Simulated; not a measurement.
# CH₄ (triplet): the correlation ladder at distance H1–H2 along a hydrogen transfer = 0.829 Å, cc-pVDZ, part 2 of 2

Gaussian basis; cc-pVDZ, core rule «outside noble gas», up to 1 orbitals frozen.

## Step 15: CASSCF and NEVPT2, 8 electrons in 8 orbitals

The input, in.yaml:

```yaml
crystal:
  periodic: [false, false, false]
  atoms:
    - {symbol: H, position_ang: [-1.964765, 0.000000, 0.000000]}
    - {symbol: H, position_ang: [-1.135765, 0.000000, 0.000000]}
    - {symbol: C, position_ang: [0.163235, 0.000000, 0.000000]}
    - {symbol: H, position_ang: [0.577703, 0.000000, 0.996161]}
    - {symbol: H, position_ang: [0.577703, 0.000000, -0.996161]}
basis:
  gaussian: {orbitals: cc-pVDZ}
magnetization: {spin_polarized: false, initial_magnetization: 2}
correlation: {method: sc_nevpt2, electrons: outside_noble_gas, active_space: {window: {electrons: 8, orbitals: 8}, shells: [{species: C, l: s, shell: 2}, {species: C, l: p, shell: 2}, {species: H, l: s, shell: 1}]}}
```

Started as:

```console
$ dft run in.yaml --threads 1 --pin off --events-out ev --progress --plain --max-ram 2764MiB --backend cpu
```

The program printed:

```text
Functional definition: HF
  name "HF"
  cite "Fock, Z. Phys. 61, 126 (1930) doi:10.1007/BF01340294"
  parent pbe
  exchange = exact_x
  correlation = 0
589 factors; integrals over basis functions are off by at most 1.9e-7 eV
mean field evaluation 1: about -1088.0687 eV, gradient 1.1e1 eV
mean field evaluation 2: about -1088.0686 eV, gradient 1.1e1 eV
mean field evaluation 4: about -1088.6689 eV, gradient 1.3e0 eV
mean field evaluation 8: about -1088.6776 eV, gradient 2.3e-3 eV
mean field -1088.67762764 eV, -40.0081648836 hartree, gradient 9.1e-7 eV, S^2 2.000000; 0 other end points of the search recorded, 0 dependent functions left out
reference -1088.67762764 eV, -40.0081648836 hartree; 6, 4 occupied and 28, 30 virtual orbitals, 589 factors
state -1090.53342449 eV, -40.0763641600 hartree
state -1090.53342449 eV, -40.0763641600 hartree; corrected -1092.81251807 eV, -40.1601193042 hartree
Total energy: -1092.81251807 eV, -40.1601193042 hartree
Checks for a lower state left out: starts, orbital_swaps
```

Wall time 1.6 s (1 thread of AMD EPYC 7R13, shared host).

From the report: 1,250 determinants; active occupations 1.98, 1.98, 1.97, 1.00, 1.00, 0.03, 0.02, 0.02.

## Step 16: Full CI

Edit in.yaml of step 15 so:

```diff
@@ -11,2 +11,2 @@
 magnetization: {spin_polarized: false, initial_magnetization: 2}
-correlation: {method: sc_nevpt2, electrons: outside_noble_gas, active_space: {window: {electrons: 8, orbitals: 8}, shells: [{species: C, l: s, shell: 2}, {species: C, l: p, shell: 2}, {species: H, l: s, shell: 1}]}}
+correlation: {method: fci, electrons: outside_noble_gas}
```

Started as:

```console
$ dft run in.yaml --threads 5 --pin off --events-out ev --progress --plain --max-ram 82944MiB --backend cuda --devices 0, --max-vram 75GiB
```

The program printed:

```text
Functional definition: HF
  name "HF"
  cite "Fock, Z. Phys. 61, 126 (1930) doi:10.1007/BF01340294"
  parent pbe
  exchange = exact_x
  correlation = 0
589 factors; integrals over basis functions are off by at most 1.9e-7 eV
mean field evaluation 1: about -1088.0687 eV, gradient 1.1e1 eV
mean field evaluation 2: about -1088.0686 eV, gradient 1.1e1 eV
mean field evaluation 4: about -1088.6690 eV, gradient 1.3e0 eV
mean field evaluation 8: about -1088.6776 eV, gradient 2.3e-3 eV
mean field -1088.67762764 eV, -40.0081648836 hartree, gradient 9.1e-7 eV, S^2 2.000000; 0 other end points of the search recorded, 0 dependent functions left out
mean field evaluation 16: about -1089.0438 eV, gradient 5.3e-1 eV
1 core orbitals not correlated: weight in the atoms' cores, before any rotation towards them, 1.000 or more for the frozen orbitals, at most 0.000 for the correlated occupied ones
reference -1088.67762764 eV, -40.0081648836 hartree; 5, 3 occupied and 28, 30 virtual orbitals, 589 factors
state -1093.51095387 eV, -40.1857863462 hartree
Total energy: -1093.51095387 eV, -40.1857863462 hartree
```

Wall time 18 s (1 × H100 with 5 threads of AMD EPYC 7R13, shared host); peak host memory 0.86 GiB.

From the report: 418,187,200 determinants, symmetry B1.

## Step 17: Natural occupations

Natural occupations of the FCI state about the gap (report; correlated orbitals 1 to 10): 1.965, 1.958, 1.954, 0.994, 0.990, 0.026, 0.026, 0.021, 0.009, 0.008. The count of effectively unpaired electrons, Σ n²(2 − n)², is 2.03; a single determinant of this spin has 2.

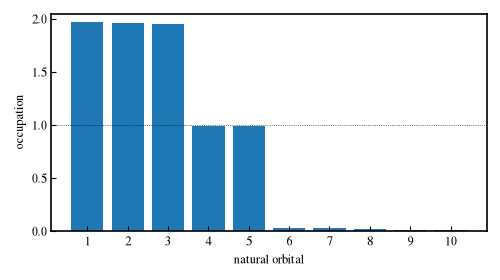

Natural occupations of the FCI state.

## Step 18: All levels against the top one

The yardstick is full CI for this spin, exact in this basis with these frozen cores. Rows without a time come out of other runs: HF, MP2 and CCSD of CCSD(T), CCSDT of CCSDT(Q), CASSCF and MRCISD of the multireference runs.

Differences are taken before rounding.

```csv
method,energy from the lowest RHF (meV),from FCI (meV),time
RHF,0.0,+4833.3,
UHF,-370.7,+4462.7,
RMP2,-4005.9,+827.4,
UMP2,-3975.5,+857.8,
CISD,-4531.7,+301.6,0.76 s
RCCSD,-4729.2,+104.1,
UCCSD,-4735.0,+98.3,
RCCSD(T),-4815.4,+17.9,0.58 s
UCCSD(T),-4815.4,+17.9,0.54 s
BCCD(T),-4815.0,+18.3,0.73 s
RCCSDT,-4829.3,+4.0,
UCCSDT,-4830.2,+3.1,
CISDTQ,-4826.9,+6.4,2.3 s (GPU)
RCCSDT(Q),-4833.0,+0.3,5.5 s
UCCSDT(Q),-4833.8,-0.4,4.2 s
RCCSDTQ,-4833.3,0.0,7.5 s (GPU)
UCCSDTQ,-4834.0,-0.7,7.5 s (GPU)
CASSCF pair,-692.2,+4141.1,
NEVPT2 pair,-4036.6,+796.7,0.28 s
MRCISD pair,-4589.7,+243.7,
MRCISD+Q pair,-4822.9,+10.5,0.61 s
CASSCF valence,-1855.8,+2977.5,
NEVPT2 valence,-4134.9,+698.4,1.6 s
MRCISD valence,-4703.2,+130.1,
MRCISD+Q valence,-4822.2,+11.2,2.5 s
FCI,-4833.3,0,18 s (GPU)
```

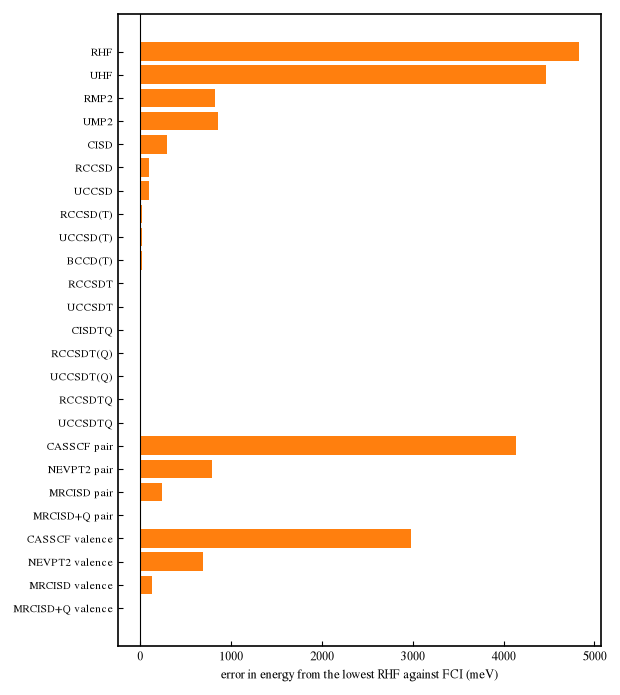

Deviations from FCI, method by method.

Some runs used a GPU and others CPU threads alone; cost is compared among the CPU runs only.

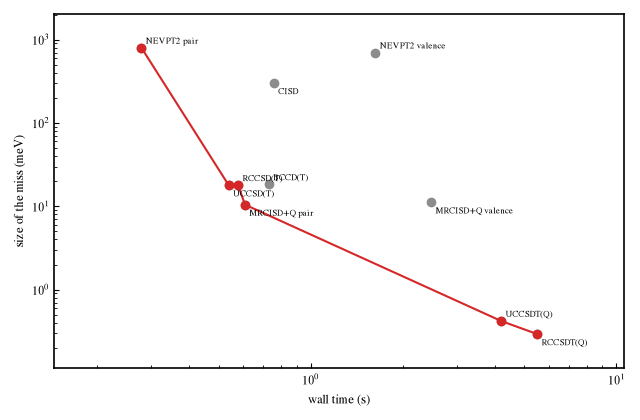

Miss against cost. Red marks the levels that no quicker level drawn beats. Times are from a shared host.

## Step 19: Outcome

The summary covers parts 1 to 2.

| quantity | value |
| --- | --- |
| FCI below the RHF energy | -4.8333 eV |
| RMP2 from FCI | +827.4 meV |
| UMP2 from FCI | +857.8 meV |
| RCCSD from FCI | +104.1 meV |
| RCCSD(T) from FCI | +17.9 meV |
| UCCSD(T) from FCI | +17.9 meV |
| RCCSDT(Q) from FCI | +0.3 meV |
| UCCSDT(Q) from FCI | -0.4 meV |
| NEVPT2 pair from FCI | +796.7 meV |
| MRCISD+Q pair from FCI | +10.5 meV |
| NEVPT2 valence from FCI | +698.4 meV |
| levels within 1 kcal/mol (43 meV) | RCCSD(T), UCCSD(T), BCCD(T), RCCSDT, UCCSDT, CISDTQ, RCCSDT(Q), UCCSDT(Q), RCCSDTQ, UCCSDTQ, MRCISD+Q pair, MRCISD+Q valence |
| T1 diagnostic | 0.025 |
| effectively unpaired electrons | 2.03 |

**Reading.** RCCSD(T) lands +17.9 meV from the yardstick (0.4 % of the correlation energy). One determinant dominates. Of the multireference levels listed MRCISD+Q pair comes nearest in total energy (+10.5 meV), which doesn't show that its space is the better one. These misses are within one basis, not against nature; the frozen cores of restricted and unrestricted runs differ, which can shift their rows.

RCCSDT(Q) reaches 0.3 meV from the reference in 5.5 s; the quickest level in the cost chart, NEVPT2 pair, takes 0.28 s and misses by 796.7 meV.
